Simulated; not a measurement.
Geometry relaxation of AsH$_{3}$

AsH$_{3}$, computed with RKS PBE0-D4/def2-TZVP.

Figures and captions count atoms from 1; the log counts them from 0 in places.

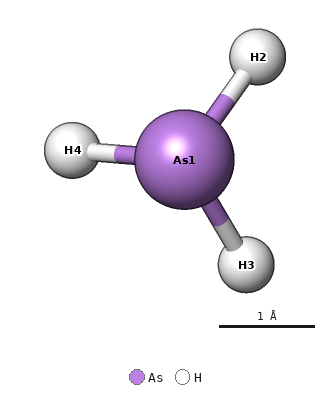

Fig. 1: The structure as given in the input (ball-and-stick view, seen on its broad side; atoms are numbered from 1 in the order of the input). Bond lengths as drawn: As–H 1.52 Å.

### Key numbers

```csv
quantity,value
outcome,converged
total energy,−60882.3711 eV
mean-field energy,−60882.3440 eV
dispersion energy,−0.0271 eV
SCF solution under orbital rotations,stable
largest force (length of the vector) at the end,under 0.001 eV/Å
dipole moment,0.34 D
hardware,"4 threads of AMD EPYC, 15 GiB of memory available, shared host"
wall time,0.95 s (CPU time 2.7 s)
peak memory,0.48 GiB
```

### The input
```yaml
crystal:
  periodic: [false, false, false]
  atoms:
    - {symbol: As, position_ang: [-0.294413, -0.400464, 2.087461]}
    - {symbol: H, position_ang: [1.179896, -0.347045, 1.721273]}
    - {symbol: H, position_ang: [-0.491253, 1.070705, 1.759717]}
    - {symbol: H, position_ang: [-0.003719, -0.096899, 3.553392]}
basis:
  gaussian: {orbitals: def2-TZVP}
hamiltonian: {xc: pbe0, dispersion: d4}
relax: {f_tol: 0.005, max_steps: 200}
```

Run as:
```bash
dft run in.yaml --threads 4 --pin off --events-out ev --progress --plain --max-ram 9574MiB
```

### Output
```
Functional definition: PBE0
  name "PBE0"
  cite "Adamo & Barone, J. Chem. Phys. 110, 6158 (1999) doi:10.1063/1.478522"
  cite "Perdew, Burke & Ernzerhof, Phys. Rev. Lett. 77, 3865 (1996) doi:10.1103/PhysRevLett.77.3865"
  parent pbe
  parameter a = 0.25
  parameter kappa = 0.804
  parameter beta = 0.06672455060314922
  exchange = (1 - a)*pbe_x(kappa = kappa, mu = beta*pi^2/3) + a*exact_x
  correlation = pbe_c(beta = beta)
555 factors; their error is unknown
mean field evaluation 1: about -60881.9015 eV, gradient 1.1e1 eV
mean field evaluation 2: about -60882.0542 eV, gradient 5.9e0 eV
mean field evaluation 4: about -60882.0952 eV, gradient 3.2e-1 eV
mean field evaluation 8: about -60882.3437 eV, gradient 1.4e-2 eV
mean field -60882.34369636 eV, -2237.3848633064 hartree, gradient 5.1e-6 eV, S^2 0.000000; 0 other end points of the search recorded, 0 dependent functions left out
the calculation of the forces begins
reference -60882.34371789 eV, -2237.3848640978 hartree; 18, 18 occupied and 48, 48 virtual orbitals, 555 factors
relax step   1: F+E_penalty+E_count = -60882.37077206 eV  Δ(F+E_penalty+E_count) = +0.000e0 eV  max|allowed force component| = 6.616e-2 eV/Å  Δτ_max = 0.0000 Å  (22 SCF iters, accepted)
these checks for a lower state are left out or cut short: starts, cluster_reference, orbital_swaps, neighbouring_geometries, increment
555 factors; their error is unknown
mean field evaluation 16: about -60882.0956 eV, gradient 2.7e-4 eV
mean field -60882.34391178 eV, -2237.3848712229 hartree, gradient 7.8e-6 eV, S^2 0.000000; 0 other end points of the search recorded, 0 dependent functions left out
the calculation of the forces begins
reference -60882.34393332 eV, -2237.3848720145 hartree; 18, 18 occupied and 48, 48 virtual orbitals, 555 factors
relax step   2: F+E_penalty+E_count = -60882.37099660 eV  Δ(F+E_penalty+E_count) = -2.245e-4 eV  max|allowed force component| = 1.651e-2 eV/Å  Δτ_max = 0.0069 Å  (28 SCF iters, accepted)
these checks for a lower state are left out or cut short: starts, cluster_reference, orbital_swaps, neighbouring_geometries, increment
555 factors; their error is unknown
mean field -60882.34397099 eV, -2237.3848733989 hartree, gradient 7.8e-6 eV, S^2 0.000000; 0 other end points of the search recorded, 0 dependent functions left out
the calculation of the forces begins
reference -60882.34399253 eV, -2237.3848741904 hartree; 18, 18 occupied and 48, 48 virtual orbitals, 555 factors
relax step   3: F+E_penalty+E_count = -60882.37105237 eV  Δ(F+E_penalty+E_count) = -5.577e-5 eV  max|allowed force component| = 5.453e-3 eV/Å  Δτ_max = 0.0023 Å  (28 SCF iters, accepted)
these checks for a lower state are left out or cut short: starts, cluster_reference, orbital_swaps, neighbouring_geometries, increment
555 factors; their error is unknown
mean field evaluation 32: about -60882.3440 eV, gradient 6.3e-5 eV
mean field -60882.34397244 eV, -2237.3848734524 hartree, gradient 7.8e-6 eV, S^2 0.000000; 0 other end points of the search recorded, 0 dependent functions left out
the calculation of the forces begins
reference -60882.34399398 eV, -2237.3848742439 hartree; 18, 18 occupied and 48, 48 virtual orbitals, 555 factors
relax step   4: F+E_penalty+E_count = -60882.37105374 eV  Δ(F+E_penalty+E_count) = -1.370e-6 eV  max|allowed force component| = 1.428e-4 eV/Å  Δτ_max = 0.0002 Å  (28 SCF iters, accepted)
```

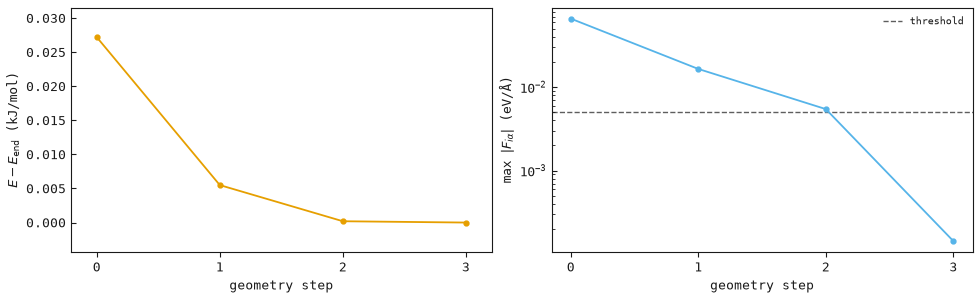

Fig. 2: Progress of the relaxation, step by step (the first geometry is step 0 here and step 1 in the log). The largest move after the best rigid fit is that of H4, 0.005 Å. By element the largest moves are H 0.005 Å, As 0.004 Å. After 3 geometry steps the energy has fallen by 0.03 kJ/mol. The largest force component goes from 0.066 to 0.00014 eV/Å. (Atoms are counted from 1 in the order of the input.)

```
555 factors; their error is unknown
mean field -60882.34397244 eV, -2237.3848734524 hartree, gradient 7.8e-6 eV, S^2 0.000000; 1 other end points of the search recorded, 0 dependent functions left out
the calculation of the forces begins
reference -60882.34399398 eV, -2237.3848742439 hartree; 18, 18 occupied and 48, 48 virtual orbitals, 555 factors
Total energy: -60882.37107528 eV, -2237.3858694633 hartree
Atom 0 at    -0.296842    -0.403207     2.087978 Å, force     0.000025    -0.000012     0.000143 eV/Å
Atom 1 at     1.179388    -0.345401     1.723432 Å, force    -0.000022     0.000043    -0.000046 eV/Å
Atom 2 at    -0.489559     1.070496     1.761554 Å, force     0.000047     0.000003    -0.000030 eV/Å
Atom 3 at    -0.002476    -0.095591     3.548879 Å, force    -0.000051    -0.000034    -0.000067 eV/Å
Dipole moment:     0.044135     0.051444     0.021532 e Å
```

### Trajectory as extended XYZ (Å, eV, eV/Å), 4 frames, from step=1 to step=4
```
4
Properties=species:S:1:pos:R:3:forces:R:3 step=1 energy=-60882.37077
As   -0.2944   -0.4005    2.0875   -0.0354  -0.0424   0.0603
H     1.1799   -0.3470    1.7213    0.0265   0.0148   0.0033
H    -0.4913    1.0707    1.7597    0.0101   0.0285   0.0025
H    -0.0037   -0.0969    3.5534   -0.0012  -0.0010  -0.0662
4
Properties=species:S:1:pos:R:3:forces:R:3 step=2 energy=-60882.37100
As   -0.2981   -0.4045    2.0870    0.0084   0.0087   0.0165
H     1.1782   -0.3442    1.7249    0.0082  -0.0073  -0.0092
H    -0.4882    1.0696    1.7627   -0.0086   0.0071  -0.0079
H    -0.0015   -0.0946    3.5473   -0.0081  -0.0085   0.0006
4
Properties=species:S:1:pos:R:3:forces:R:3 step=3 energy=-60882.37105
As   -0.2970   -0.4034    2.0880    0.0044   0.0055   0.0015
H     1.1795   -0.3453    1.7233   -0.0036  -0.0007   0.0011
H    -0.4895    1.0706    1.7615   -0.0001  -0.0038   0.0009
H    -0.0025   -0.0956    3.5490   -0.0006  -0.0009  -0.0035
4
Properties=species:S:1:pos:R:3:forces:R:3 step=4 energy=-60882.37105
As   -0.2968   -0.4032    2.0880    0.0000   0.0000   0.0001
H     1.1794   -0.3454    1.7234    0.0000   0.0000   0.0000
H    -0.4896    1.0705    1.7616    0.0000   0.0000   0.0000
H    -0.0025   -0.0956    3.5489   -0.0001   0.0000  -0.0001
```

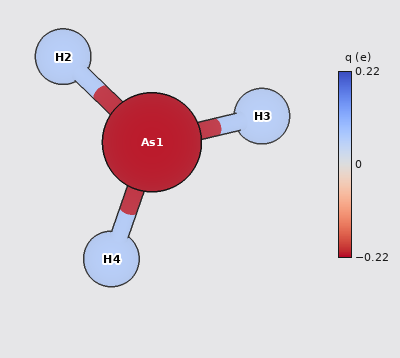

Fig. 3: Mulliken charges, as the colour of each atom (ball-and-stick view, seen on its broad side; atoms are numbered from 1 in the order of the input; Mulliken charges depend strongly on the basis). By element: As −0.21 and H +0.07 e.
